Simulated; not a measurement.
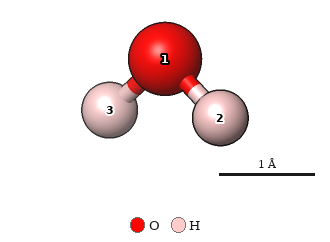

*The structure (ball-and-stick view, seen at an oblique angle; atoms are numbered from 1 in the order of the input).*

Bond lengths as drawn: H–O 0.96 Å.

## Single-point calculation of H$_{2}$O

H$_{2}$O, computed with RKS PBE-D4/def2-TZVPPD.

The input adds 3 ghost centres (basis functions without nuclei or electrons, not drawn) at the places of a partner molecule, so the energy is that in the basis of the pair. The geometry: rigid move from PBE0-D4/def2-TZVP.

**Input**
```yaml
crystal:
  periodic: [false, false, false]
  atoms:
    - {symbol: O, position_ang: [-0.087013, -0.260577, -1.514125]}
    - {symbol: H, position_ang: [-0.554431, 0.020063, -2.303432]}
    - {symbol: H, position_ang: [0.466525, 0.484337, -1.267515]}
basis:
  gaussian:
    orbitals: "def2-TZVPPD.json"
    ghost_atoms:
      - {symbol: O, position_ang: [0.784722, 0.843784, 0.843417]}
      - {symbol: C, position_ang: [0.122393, 0.025988, 1.318391]}
      - {symbol: S, position_ang: [-0.764833, -1.068193, 1.974579]}
hamiltonian: {xc: pbe, dispersion: d4}
```

Launch command:
```bash
dft run in.yaml --threads 4 --pin off --events-out ev --progress --plain --max-ram 9574MiB
```

**The program's output**
```
Functional definition: PBE
  name "PBE"
  cite "Perdew, Burke & Ernzerhof, Phys. Rev. Lett. 77, 3865 (1996) doi:10.1103/PhysRevLett.77.3865"
  parent pbe
  parameter kappa = 0.804
  parameter beta = 0.06672455060314922
  exchange = pbe_x(kappa = kappa, mu = beta*pi^2/3)
  correlation = pbe_c(beta = beta)
955 factors; their error is unknown
mean field evaluation 1: about -2072.8381 eV, gradient 6.0e1 eV
mean field evaluation 2: about -2042.8685 eV, gradient 1.3e2 eV
mean field evaluation 4: about -2078.5030 eV, gradient 1.2e0 eV
mean field evaluation 8: about -2078.5009 eV, gradient 1.8e-2 eV
mean field -2078.50085949 eV, -76.3834977278 hartree, gradient 6.3e-5 eV, S^2 0.000000; 0 other end points of the search recorded, 0 dependent functions left out
reference -2078.50089856 eV, -76.3834991636 hartree; 5, 5 occupied and 197, 197 virtual orbitals, 955 factors
Total energy: -2078.50621398 eV, -76.3836945017 hartree
```

**Results in brief**

- outcome: converged
- total energy: −2078.5062 eV
- mean-field energy: −2078.5009 eV
- dispersion energy: −0.0053 eV
- SCF solution under orbital rotations: stable
- hardware: 4 threads of Arm Neoverse V2, 23 GiB of memory available, shared host
- wall time: 0.55 s (CPU time 1.9 s)
- peak memory: 0.41 GiB
